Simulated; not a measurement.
# Sr6Ir: a trial structure relaxed, part 2 of 3

The task: take a trial cell of Sr6Ir to zero force and stress.

DFT PBE, scalar-relativistic, plane waves, PAW. Earlier steps stand in the parts before.

## Step 3: Coarse relaxation

File input.yaml:

```yaml
crystal:
  lattice:
    - [0.0, 4.68533152, 4.68533152]
    - [4.68533152, 0.0, 4.68533152]
    - [4.68533152, 4.68533152, 0.0]
  atoms:
    - { symbol: Sr, position: [0.5, 0.5, 0.0] }
    - { symbol: Sr, position: [0.5, 0.0, 0.5] }
    - { symbol: Sr, position: [0.0, 0.0, 0.5] }
    - { symbol: Sr, position: [0.0, 0.5, 0.0] }
    - { symbol: Sr, position: [0.0, 0.5, 0.5] }
    - { symbol: Sr, position: [0.5, 0.0, 0.0] }
    - { symbol: Ir, position: [0.0, 0.0, 0.0] }
basis:
  ecutwfc: 420
kpoints:
  mp_grid: { grid: [4, 4, 4] }
hamiltonian:
  xc: pbe
scf:
  occupations: { method: gaussian, width: 0.1 }
  lower_state_search: "off"
output:
  forces: true
  stress: true
  eigenvalues: true
relax:
  adjacent_minimum: "off"
  f_tol: 0.04
  max_steps: 70
  cell: { stress_tol: 0.4 }
```

Run with:

```console
> dft run input.yaml --threads 1 --pin off --max-ram 2048MiB --backend cpu --events-out ev --progress --plain --runs-dir out
```

Output:

```text
Warning: RAYON_NUM_THREADS=1 ignored (pool sized by the plan → 1); use --threads N
Engine: dft, aarch64-unknown-linux-gnu
Pseudopotentials: kind: paw
Pseudopotential: Sr, paw, valence charge 10, recommended cutoff 420 eV (normal), Sr.paw
Pseudopotential: Ir, paw, valence charge 17, recommended cutoff 420 eV (normal), Ir.paw
Functional definition: PBE
  parameter kappa = 0.804
  parameter beta = 0.06672455060314922
  exchange = pbe_x(kappa = kappa, mu = beta*pi^2/3)
  correlation = pbe_c(beta = beta)
Crystal: 7 atoms, lattice volume = 205.708 Å³
Basis set: ecut = 420 eV, 4015 PW (Γ), exchange–correlation on 90×90×90 points (8 copies of the dense FFT grid, shifted against one another)
Bands: 47, of which v1, the nominal top of the filled ones, is band 39 counted from 1 (38 counted from 0)
Symmetry: 48 space group operations
Space group: Fm-3m (ITA 225), of the structure as read, at distance tolerance 5.9e-5 Å
k-points: 8 of 64
Non-local potential: Sr, projectors of the file, l = 0: 3, l = 1: 2, l = 2: 2
Non-local potential: Ir, projectors of the file, l = 0: 3, l = 1: 2, l = 2: 2, l = 3: 1
PAW form: soft (Blöchl's): semilocal exchange-correlation on the pseudo side does not see the compensation charge
PAW one-centre angular grid: Sr, 110 points (default); XC on 64 Gauss nodes
PAW one-centre angular grid: Ir, 590 points (default); XC on 64 Gauss nodes
Initial density: superposition of atomic densities (neutral atoms: chi_scale 0, normalization atom), corrected by the library's trained network
Initial wavefunctions: pseudopotential atomic-orbital guess
Functional: x = pbe(κ = 0.804, μ = 0.2195149727645171), c = pbe(β = 0.06672455060314922)
SCF iter   1: F=—  HF=-33195.654178 eV  |F-HF|=—  |Δ(HF+E_count)|=         —  Δρ=6.20e-3  dr2=2.68e-1  ethr=1.77e-3  ⟨swp⟩=12.4  Hψ=1999  notcnv=0
preconditioner: auto → Resta (q_TF=auto, 2.316 Å⁻¹)  ε∞=3.3  [insulator: Δε(μ)=0.139 eV  Ē_g=12.940 eV  σ=0.100 eV  W_gap=0.67  n_scr=50 (ndim 8)  ℏωp=19.5 eV  f_vac=0.000  D(μ)=3.77/eV (n_scr^D=14)  ε∞_Penn≈3.3]
SCF iter   2: F=—  HF=-33195.624284 eV  |F-HF|=—  |Δ(HF+E_count)|=   2.99e-2  Δρ=2.20e-3  dr2=2.96e-2  ethr=3.47e-4  ⟨swp⟩=1.5  Hψ=450  notcnv=0  defer=1
SCF iter   3: F=—  HF=-33195.619894 eV  |F-HF|=—  |Δ(HF+E_count)|=   4.39e-3  Δρ=5.22e-4  dr2=8.33e-4  ethr=3.85e-5  ⟨swp⟩=2.0  Hψ=428  notcnv=0  defer=1
SCF iter   4: F=—  HF=-33195.620042 eV  |F-HF|=—  |Δ(HF+E_count)|=   1.48e-4  Δρ=1.81e-4  dr2=8.24e-5  ethr=1.08e-6  ⟨swp⟩=2.1  Hψ=592  notcnv=0  defer=1
SCF iter   5: F=—  HF=-33195.619798 eV  |F-HF|=—  |Δ(HF+E_count)|=   2.44e-4  Δρ=4.19e-5  dr2=2.95e-6  ethr=1.07e-7  ⟨swp⟩=2.0  Hψ=446  notcnv=0  defer=1
SCF iter   6: F=—  HF=-33195.619798 eV  |F-HF|=—  |Δ(HF+E_count)|=   5.77e-7  Δρ=1.26e-5  dr2=3.07e-7  ethr=3.84e-9  ⟨swp⟩=2.0  Hψ=665  notcnv=0  defer=1
SCF iter   7: F=-33195.619798 eV  HF=-33195.619798 eV  |F-HF|=1.64e-9  |Δ(HF+E_count)|=   7.23e-8  Δρ=2.23e-6  dr2=7.82e-9  ethr=1.30e-10  ⟨swp⟩=12.0  Hψ=1787  notcnv=0
SCF 1 converged in 7 iterations: F = -33195.619798 eV  dr2 = 7.82e-9
relax step   1: F+E_penalty+E_count = -33195.61979785 eV  Δ(F+E_penalty+E_count) = +0.000e0 eV  max|allowed force component| = 1.931e-29 eV/Å  Δτ_max = 0.0000 Å  P = +11.400 GPa  Ω = 205.708 Å³  (7 SCF iters, dr2 threshold 1.00e-7 eV, accepted)
Crystal: 7 atoms, lattice volume = 237.283 Å³
Basis set: ecut = 420 eV, 4645 PW (Γ), exchange–correlation on 90×90×90 points (8 copies of the dense FFT grid, shifted against one another)
Initial density: handed on by an earlier stage of this run
Initial wavefunctions: those handed on with the density
iter 1 solved again at ethr=3.03e-3 eV; its pass at ethr=3.10e-3 eV (dr2=2.34e0 eV) is discarded
SCF iter   1: F=—  HF=-33197.467358 eV  |F-HF|=—  |Δ(HF+E_count)|=         —  Δρ=1.91e-2  dr2=2.38e0  ethr=3.03e-3  ⟨swp⟩=1.0  Hψ=1905  notcnv=0
preconditioner: auto → Kerker (q_TF=auto, 2.262 Å⁻¹)  [metal: Δε(μ)=0.060 eV  Ē_g=2.737 eV  σ=0.100 eV  W_gap=0.33  n_scr=58 (ndim 8)  ℏωp=11.0 eV  f_vac=0.000  D(μ)=7.90/eV (n_scr^D=58)]
SCF iter   2: F=—  HF=-33197.264680 eV  |F-HF|=—  |Δ(HF+E_count)|=   2.03e-1  Δρ=1.22e-2  dr2=7.22e-1  ethr=3.03e-3  ⟨swp⟩=2.8  Hψ=590  notcnv=0  defer=1
SCF iter   3: F=—  HF=-33197.199314 eV  |F-HF|=—  |Δ(HF+E_count)|=   6.54e-2  Δρ=2.54e-3  dr2=3.67e-2  ethr=9.38e-4  ⟨swp⟩=2.2  Hψ=535  notcnv=0  defer=5
SCF iter   4: F=—  HF=-33197.192696 eV  |F-HF|=—  |Δ(HF+E_count)|=   6.62e-3  Δρ=1.15e-3  dr2=9.92e-3  ethr=4.77e-5  ⟨swp⟩=2.0  Hψ=452  notcnv=0  defer=5
SCF iter   5: F=—  HF=-33197.191762 eV  |F-HF|=—  |Δ(HF+E_count)|=   9.33e-4  Δρ=2.64e-4  dr2=7.21e-4  ethr=1.29e-5  ⟨swp⟩=1.9  Hψ=392  notcnv=0  defer=5
SCF iter   6: F=—  HF=-33197.191675 eV  |F-HF|=—  |Δ(HF+E_count)|=   8.73e-5  Δρ=1.34e-4  dr2=1.07e-4  ethr=9.36e-7  ⟨swp⟩=2.0  Hψ=443  notcnv=0  defer=5
SCF iter   7: F=—  HF=-33197.191413 eV  |F-HF|=—  |Δ(HF+E_count)|=   2.63e-4  Δρ=2.67e-5  dr2=4.66e-6  ethr=1.39e-7  ⟨swp⟩=2.0  Hψ=430  notcnv=0  defer=6
SCF iter   8: F=—  HF=-33197.191412 eV  |F-HF|=—  |Δ(HF+E_count)|=   7.29e-7  Δρ=1.13e-5  dr2=8.01e-7  ethr=9.09e-10  ⟨swp⟩=12.5  Hψ=1816  notcnv=0
SCF iter   9: F=-33197.191412 eV  HF=-33197.191412 eV  |F-HF|=1.30e-7  |Δ(HF+E_count)|=   8.53e-8  Δρ=4.89e-6  dr2=1.59e-7  ethr=9.09e-10  ⟨swp⟩=4.0  Hψ=1251  notcnv=0
SCF 2 converged in 9 iterations: F = -33197.191412 eV  dr2 = 1.59e-7
relax step   2: F+E_penalty+E_count = -33197.19141158 eV  Δ(F+E_penalty+E_count) = -1.572e0 eV  max|allowed force component| = 6.281e-29 eV/Å  Δτ_max = 0.0000 Å  P = +5.214 GPa  Ω = 237.283 Å³  energy of the carried Pulay correction = -1.572e-3 eV  (9 SCF iters, dr2 threshold 7.00e-7 eV, accepted)
Crystal: 7 atoms, lattice volume = 272.386 Å³
Basis set: ecut = 420 eV, 5209 PW (Γ), exchange–correlation on 90×90×90 points (8 copies of the dense FFT grid, shifted against one another)
SCF iter   1: F=—  HF=-33198.166547 eV  |F-HF|=—  |Δ(HF+E_count)|=         —  Δρ=1.84e-2  dr2=2.74e0  ethr=3.10e-3  ⟨swp⟩=6.4  Hψ=1268  notcnv=0
preconditioner: auto → Kerker (q_TF=auto, 2.210 Å⁻¹)  [metal: Δε(μ)=0.004 eV  Ē_g=2.546 eV  σ=0.100 eV  W_gap=0.02  n_scr=58 (ndim 8)  ℏωp=10.3 eV  f_vac=0.000  D(μ)=9.71/eV (n_scr^D=64)]
SCF iter   2: F=—  HF=-33197.889986 eV  |F-HF|=—  |Δ(HF+E_count)|=   2.77e-1  Δρ=5.51e-3  dr2=2.98e-1  ethr=3.10e-3  ⟨swp⟩=1.2  Hψ=450  notcnv=0  defer=2
SCF iter   3: F=—  HF=-33197.872637 eV  |F-HF|=—  |Δ(HF+E_count)|=   1.73e-2  Δρ=2.57e-3  dr2=3.11e-2  ethr=3.87e-4  ⟨swp⟩=2.0  Hψ=442  notcnv=0  defer=8
SCF iter   4: F=—  HF=-33197.871952 eV  |F-HF|=—  |Δ(HF+E_count)|=   6.85e-4  Δρ=2.03e-3  dr2=3.14e-2  ethr=4.04e-5  ⟨swp⟩=2.1  Hψ=662  notcnv=0  defer=8
SCF iter   5: F=—  HF=-33197.869473 eV  |F-HF|=—  |Δ(HF+E_count)|=   2.48e-3  Δρ=7.63e-4  dr2=4.51e-3  ethr=4.04e-5  ⟨swp⟩=1.8  Hψ=394  notcnv=0  defer=8
SCF iter   6: F=—  HF=-33197.869028 eV  |F-HF|=—  |Δ(HF+E_count)|=   4.45e-4  Δρ=6.52e-5  dr2=4.94e-5  ethr=5.86e-6  ⟨swp⟩=1.8  Hψ=423  notcnv=0  defer=13
SCF iter   7: F=—  HF=-33197.868776 eV  |F-HF|=—  |Δ(HF+E_count)|=   2.52e-4  Δρ=6.30e-5  dr2=2.90e-5  ethr=6.42e-8  ⟨swp⟩=2.6  Hψ=475  notcnv=0  defer=13
SCF iter   8: F=-33197.868773 eV  HF=-33197.868773 eV  |F-HF|=2.68e-7  |Δ(HF+E_count)|=   2.87e-6  Δρ=6.38e-6  dr2=4.83e-7  ethr=9.09e-10  ⟨swp⟩=10.9  Hψ=1923  notcnv=0
SCF 3 converged in 8 iterations: F = -33197.868773 eV  dr2 = 4.83e-7
relax step   3: F+E_penalty+E_count = -33197.86877269 eV  Δ(F+E_penalty+E_count) = -6.774e-1 eV  max|allowed force component| = 1.412e-29 eV/Å  Δτ_max = 0.0000 Å  P = +1.340 GPa  Ω = 272.386 Å³  energy of the carried Pulay correction = -3.079e-3 eV  (8 SCF iters, dr2 threshold 7.00e-7 eV, accepted)
[... 13 lines left out ...]
relax step   4: F+E_penalty+E_count = -33197.93895044 eV  Δ(F+E_penalty+E_count) = -7.018e-2 eV  max|allowed force component| = 1.188e-29 eV/Å  Δτ_max = 0.0000 Å  P = +0.242 GPa  Ω = 287.055 Å³  energy of the carried Pulay correction = -3.646e-3 eV  (8 SCF iters, dr2 threshold 7.00e-7 eV, accepted)
[... 11 lines left out ...]
relax step   5: F+E_penalty+E_count = -33197.96348810 eV  Δ(F+E_penalty+E_count) = -2.454e-2 eV  max|allowed force component| = 1.142e-29 eV/Å  Δτ_max = 0.0000 Å  P = +0.422 GPa  Ω = 287.055 Å³  stress off target by 4.22e-1 GPa  SCF on the basis re-selected at this cell (its energy is not comparable with the rows above)  (6 SCF iters)
[... 12 lines left out ...]
relax step   6: F+E_penalty+E_count = -33197.97255447 eV  Δ(F+E_penalty+E_count) = -9.066e-3 eV  max|allowed force component| = 1.074e-29 eV/Å  Δτ_max = 0.0000 Å  P = +0.077 GPa  Ω = 293.089 Å³  energy of the carried Pulay correction = -2.287e-4 eV  (6 SCF iters, dr2 threshold 4.46e-7 eV, accepted)
iter 1 solved again at ethr=6.70e-6 eV; its pass at ethr=3.10e-3 eV (dr2=5.16e-3 eV) is discarded
SCF iter   1: F=—  HF=-33197.972886 eV  |F-HF|=—  |Δ(HF+E_count)|=         —  Δρ=4.35e-5  dr2=5.57e-7  ethr=6.70e-6  ⟨swp⟩=3.2  Hψ=2847  notcnv=0
eigensolver tolerance schedule: the retry pair's looser diagonalisation over-reported the residual by 9264.55 of it (diagonalisation noise at an unbounded share of the residual, at the tolerance the schedule requests for it); recorded, not acted on — ethr = c·dr2/N_el stays at c = 1.0e-1
preconditioner: auto → Kerker (q_TF=auto, 2.183 Å⁻¹)  [metal: Δε(μ)=0.064 eV  Ē_g=2.195 eV  σ=0.100 eV  W_gap=0.35  n_scr=58 (ndim 8)  ℏωp=9.9 eV  f_vac=0.000  D(μ)=11.50/eV (n_scr^D=112)]
SCF iter   2: F=—  HF=-33197.972746 eV  |F-HF|=—  |Δ(HF+E_count)|=   1.40e-4  Δρ=2.11e-5  dr2=1.40e-7  ethr=7.23e-10  ⟨swp⟩=3.9  Hψ=1124  notcnv=0
SCF iter   3: F=—  HF=-33197.972758 eV  |F-HF|=—  |Δ(HF+E_count)|=   1.19e-5  Δρ=4.84e-6  dr2=2.38e-8  ethr=1.81e-10  ⟨swp⟩=2.1  Hψ=676  notcnv=0
SCF iter   4: F=—  HF=-33197.972759 eV  |F-HF|=—  |Δ(HF+E_count)|=   5.99e-7  Δρ=9.02e-7  dr2=7.88e-9  ethr=3.10e-11  ⟨swp⟩=1.9  Hψ=384  notcnv=0
iter 5 did not close the SCF: its close was put off for the readings that it lacked (scf_convergence_deferred on its scf_iter line)
SCF iter   5: F=-33197.972759 eV  HF=-33197.972759 eV  |F-HF|=6.07e-9  |Δ(HF+E_count)|=   4.37e-9  Δρ=6.06e-7  dr2=1.25e-9  ethr=1.02e-11  ⟨swp⟩=2.0  Hψ=407  notcnv=0
SCF iter   6: F=-33197.972759 eV  HF=-33197.972759 eV  |F-HF|=2.18e-11  |Δ(HF+E_count)|=   6.44e-9  Δρ=9.60e-8  dr2=7.04e-11  ethr=1.62e-12  ⟨swp⟩=4.8  Hψ=1463  notcnv=0
SCF 7 converged in 6 iterations: F = -33197.972759 eV  dr2 = 7.04e-11
relax step   7: F+E_penalty+E_count = -33197.97275873 eV  Δ(F+E_penalty+E_count) = -2.043e-4 eV  max|allowed force component| = 1.138e-29 eV/Å  Δτ_max = 0.0000 Å  P = +0.076 GPa  Ω = 293.089 Å³  stress off target by 7.59e-2 GPa  SCF on the basis re-selected at this cell (its energy is not comparable with the rows above)  (6 SCF iters)
basis re-selected at this cell: Δ(F+E_penalty+E_count) = -2.043e-4 eV, ΔP = -0.002 GPa vs the last step (what re-selecting the basis moved, of the pressure what is left beyond the Pulay correction that the steps carried, after the strain that the cell walked since its last selection, with what the two solves' SCF thresholds leave and, on support functions, any second-order correction that the steps lacked; it is no measure of the basis error at this ecutwfc). This SCF's stress stands 7.59e-2 GPa from its target on what of the cell is left free (relax.cell.stress_tol is 4.00e-1 GPa) and its largest allowed force component is 1.14e-29 eV/Å (relax.f_tol is 4.00e-2 eV/Å): within both
SCF converged after 6 iterations
Free energy (F): -33197.972759 eV
Harris-Foulkes:  -33197.972759 eV  (|F-HF|=2.18e-11)
Internal energy: -33197.915231 eV  (E = F + TS)
E sigma→0 (E₀):  -33197.943995 eV
Entropy (-TS):   -0.057528 eV (-8.218 meV/atom)
Fermi energy:    6.861025 eV
--- Per-component energies (eV) ---
  E_band       = -1051.117078
  E_kinetic    = 2080.157869
  E_local      = -7081.008966  (includes V_loc(G=0)·N_el)
  E_nonlocal   = 1291.782191
  E_hartree    = 2196.609004
  E_xc         = -1297.745464
  E_vxc        = -1258.730563  (∫ρ·V_xc dr)
  E_paw        = -25392.128674  (= ΣΔE_a)
  E_vpaw       = -476.535487  (= ΣTr[D̂ρ^β])
  E_aug_tail   = 0.000056  (compensation charges beyond the density's cutoff)
  E_ewald      = -4995.581245
  E_smearing   = -0.057528  (= −TS)
  E_closure    = -0.000000  (closes the sum)
  Σ components = -33197.972759   (vs F -33197.972759, Δ=0.00e0)
--- Forces (eV/Å), atoms counted from 1 ---
  atom   1  Sr     0.00000000    -0.00000000     0.00000000
  atom   2  Sr     0.00000000    -0.00000000    -0.00000000
  atom   3  Sr     0.00000000     0.00000000     0.00000000
  atom   4  Sr     0.00000000     0.00000000    -0.00000000
  atom   5  Sr     0.00000000    -0.00000000     0.00000000
  atom   6  Sr     0.00000000     0.00000000     0.00000000
  atom   7  Ir    -0.00000000    -0.00000000    -0.00000000
  max |Σ_I F_I| component: 5.26e-29 eV/Å
--- Stress (GPa, compression-positive) ---
        0.075872      -0.000000      -0.000000
       -0.000000       0.075872      -0.000000
       -0.000000      -0.000000       0.075872
  P = ⅓ Tr σ = 0.0759 GPa (0.759 kbar)
--- Band table (eV; the first three rows and the last of 8) ---
  k-point 0: bands = ["-83.6759", "-40.5520", "-40.5520", "-40.5520", "-29.3312", "-29.2759", "-29.2759", "-29.2759", "-29.2491", "-29.2491", "-11.7724", "-11.5950", "-11.5950", "-11.5950", "-11.4880", "-11.4880", "-11.4880", "-11.2705", "-11.2705", "-11.2705", "-11.1338", "-11.1338", "-11.0947", "-11.0947", "-11.0947", "-11.0696", "-11.0696", "-11.0696", "2.7999", "4.9015", "5.3574", "5.3574", "5.3574", "5.5443", "5.5443", "6.0022", "6.7667", "6.7667", "6.7667", "7.8425", "7.9647", "7.9647", "7.9647", "7.9916", "7.9916", "8.0394", "8.0394"]
  k-point 1: bands = ["-83.6759", "-40.5520", "-40.5520", "-40.5520", "-29.3232", "-29.2841", "-29.2720", "-29.2720", "-29.2530", "-29.2530", "-11.7172", "-11.5983", "-11.5457", "-11.5457", "-11.4706", "-11.4495", "-11.4495", "-11.2962", "-11.2962", "-11.2542", "-11.1755", "-11.1755", "-11.1754", "-11.1043", "-11.1043", "-11.0882", "-11.0882", "-11.0868", "3.1181", "4.9471", "5.3677", "5.4873", "5.4873", "5.6562", "5.6562", "6.1353", "6.3655", "6.8823", "6.8823", "7.5694", "7.5897", "7.5897", "7.6722", "8.0434", "8.0434", "8.2741", "8.2977"]
  k-point 2: bands = ["-83.6759", "-40.5520", "-40.5520", "-40.5520", "-29.3037", "-29.3037", "-29.2625", "-29.2625", "-29.2625", "-29.2625", "-11.6445", "-11.6141", "-11.4748", "-11.4748", "-11.4030", "-11.3836", "-11.3836", "-11.3356", "-11.3356", "-11.3112", "-11.2648", "-11.2648", "-11.2336", "-11.1143", "-11.1143", "-11.1084", "-11.0942", "-11.0942", "3.6714", "4.5334", "5.5391", "5.5756", "5.5756", "5.8827", "5.8827", "6.0156", "6.5210", "6.8180", "6.8180", "7.2444", "7.3692", "7.6140", "7.6140", "7.9496", "7.9496", "8.4415", "8.4664"]
  k-point 7: bands = ["-83.6759", "-40.5520", "-40.5520", "-40.5520", "-29.2957", "-29.2957", "-29.2763", "-29.2763", "-29.2568", "-29.2568", "-11.5377", "-11.5377", "-11.5025", "-11.4679", "-11.4267", "-11.4182", "-11.3584", "-11.3584", "-11.3193", "-11.2908", "-11.2620", "-11.2620", "-11.2298", "-11.1732", "-11.1554", "-11.1351", "-11.1351", "-11.0983", "4.0975", "4.9825", "4.9825", "5.3987", "5.8539", "5.8935", "5.8935", "5.9421", "6.1815", "6.9008", "6.9008", "7.0518", "7.2012", "7.9548", "7.9548", "7.9627", "8.0868", "8.2879", "8.2879"]
--- Relaxed structure (5 steps of the walk, 5 accepted, 2 SCFs on fresh bases) ---
  F+E_penalty+E_count = -33197.97275873 eV   max|allowed force component| = 1.138e-29 eV/Å   (the final SCF, on the basis selected at the relaxed cell)
  cell:  # Å, volume = 293.0894 Å³
    - [-6.2179461838929006e-34, 5.2721775602302845, 5.2721775602302845]
    - [5.2721775602302845, 1.2611045781416588e-33, 5.2721775602302845]
    - [5.2721775602302845, 5.2721775602302845, 1.918726031137246e-34]
  atoms:
    - { symbol: Sr, position: [0.5, 0.5, 0.0] }
    - { symbol: Sr, position: [0.5, 0.0, 0.5] }
    - { symbol: Sr, position: [9.151879276977888e-36, 9.151879276977888e-36, 0.5] }
    - { symbol: Sr, position: [0.0, 0.5, 0.0] }
    - { symbol: Sr, position: [0.0, 0.5, 0.5] }
    - { symbol: Sr, position: [0.5, 0.0, 0.0] }
    - { symbol: Ir, position: [-7.383281055141038e-37, 3.414468812965002e-36, -2.427164045694823e-36] }
```

Run time: 36 s. Hardware: 1 thread of Arm Neoverse V2, shared host; peak memory 0.5 GiB.

The steps of the relaxation:

| step | energy from step 1 (eV/cell) | largest force component (eV/Å) | pressure (GPa) | volume (Å³) |
| --- | --- | --- | --- | --- |
| 1 | 0.0000 | 0.0000 | 11.40 | 205.71 |
| 2 | -1.5716 | 0.0000 | 5.21 | 237.28 |
| 3 | -2.2490 | 0.0000 | 1.34 | 272.39 |
| 4 | -2.3192 | 0.0000 | 0.24 | 287.06 |
| 5 | -2.3437 | 0.0000 | 0.42 | 287.06 |
| 6 | -2.3528 | 0.0000 | 0.08 | 293.09 |
| 7 | -2.3530 | 0.0000 | 0.08 | 293.09 |

Step 1 is the start. Steps 5, 7 each repeat the geometry before them on a plane-wave basis chosen anew, so the energy can jump there without any move.

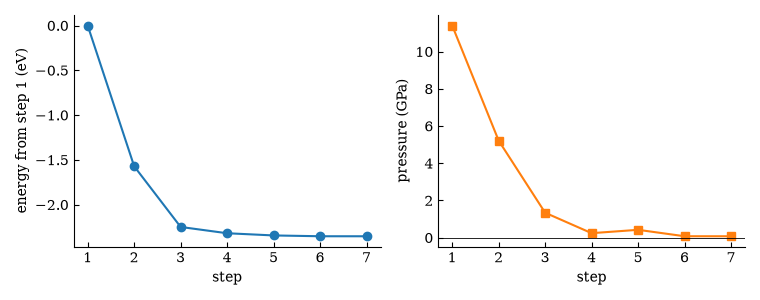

Energy and pressure along the relaxation.

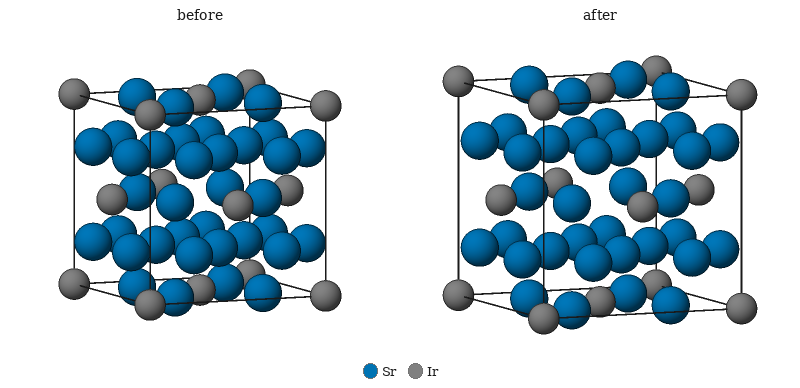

Before and after, at one scale.

Lengths and angles in the start's conventional setting:

|  | before | after | change |
| --- | --- | --- | --- |
| a (Å) | 9.371 | 10.544 | +12.5 % |
| b (Å) | 9.371 | 10.544 | +12.5 % |
| c (Å) | 9.371 | 10.544 | +12.5 % |
| volume (Å³/atom) | 29.39 | 41.87 | +42.5 % |
| shortest distance (Å) | 3.313 | 3.728 | +12.5 % |
| space group (0.01 Å) | Fm-3m | Fm-3m | same |

Forces and stress were held to the start's 48 operations: a distortion of lower symmetry was not tested.

## Step 4: Spin check on a coarse mesh

File input.yaml:

```yaml
crystal:
  lattice:
    - [0.0, 5.2721775602, 5.2721775602]
    - [5.2721775602, 0.0, 5.2721775602]
    - [5.2721775602, 5.2721775602, 0.0]
  atoms:
    - { symbol: Sr, position: [0.5, 0.5, 0.0] }
    - { symbol: Sr, position: [0.5, 0.0, 0.5] }
    - { symbol: Sr, position: [0.0, 0.0, 0.5] }
    - { symbol: Sr, position: [0.0, 0.5, 0.0] }
    - { symbol: Sr, position: [0.0, 0.5, 0.5] }
    - { symbol: Sr, position: [0.5, 0.0, 0.0] }
    - { symbol: Ir, position: [0.0, 0.0, 0.0], spin: 1.0 }
basis:
  ecutwfc: 420
kpoints:
  mp_grid: { grid: [4, 4, 4] }
hamiltonian:
  xc: pbe
scf:
  occupations: { method: gaussian, width: 0.1 }
  lower_state_search: "off"
output:
  forces: true
  stress: true
  eigenvalues: true
  populations: true
magnetization:
  spin_polarized: true
```

Run with:

```console
> dft run input.yaml --threads 1 --pin off --max-ram 2048MiB --backend cpu --events-out ev --progress --plain --runs-dir out
```

Output, cut to the lines that bear on the results:

```text
[...]
SCF converged after 19 iterations
Magnetization: 0.0002 μB (38.5001 up, 38.4999 down)
Absolute magnetization: 0.0003 μB (∫|ρ↑−ρ↓|, with the PAW one-centre terms)
Spin contamination: 0.0000 ħ² per cell (⟨S²⟩ above its minimum at these occupations)
[...]
Free energy (F): -33197.972759 eV
[...]
E sigma→0 (E₀):  -33197.943995 eV
Entropy (-TS):   -0.057528 eV (-8.218 meV/atom)
Fermi energy:    6.861025 eV
[...]
        0.000000      -0.000000       0.075870
  P = ⅓ Tr σ = 0.0759 GPa (0.759 kbar)
--- Band table (eV; the first three rows and the last of 16) ---
[...]
--- Löwdin populations: 7 sites ---
  site symbol       q [e]    m [muB]
     0     Sr      9.2123     0.0000
     1     Sr      9.2123     0.0000
     2     Sr      9.2123     0.0000
     3     Sr      9.2123     0.0000
     4     Sr      9.2123     0.0000
     5     Sr      9.2123     0.0000
     6     Ir     18.2045    -0.0000
  spilling = 0.045735 (of n_electrons = 77.000000)
```

It took 28 s on 1 thread of Arm Neoverse V2, shared host; peak memory 0.6 GiB.

Site by site:

```
atom  Löwdin electrons
 Sr1              9.21
 Sr2              9.21
 Sr3              9.21
 Sr4              9.21
 Sr5              9.21
 Sr6              9.21
 Ir7             18.20
```

The Löwdin counts miss 3.52 of the 77 electrons, which the atomic orbitals do not span, so they are no charges.

The same cell is solved with trial moments on Ir. The largest site moment that stays is 0.00 μB and the cell's total 0.00 μB. The workflow keeps spin only above 0.25 μB on a site, so the next run goes without spin.

[end of part 2 of 3]
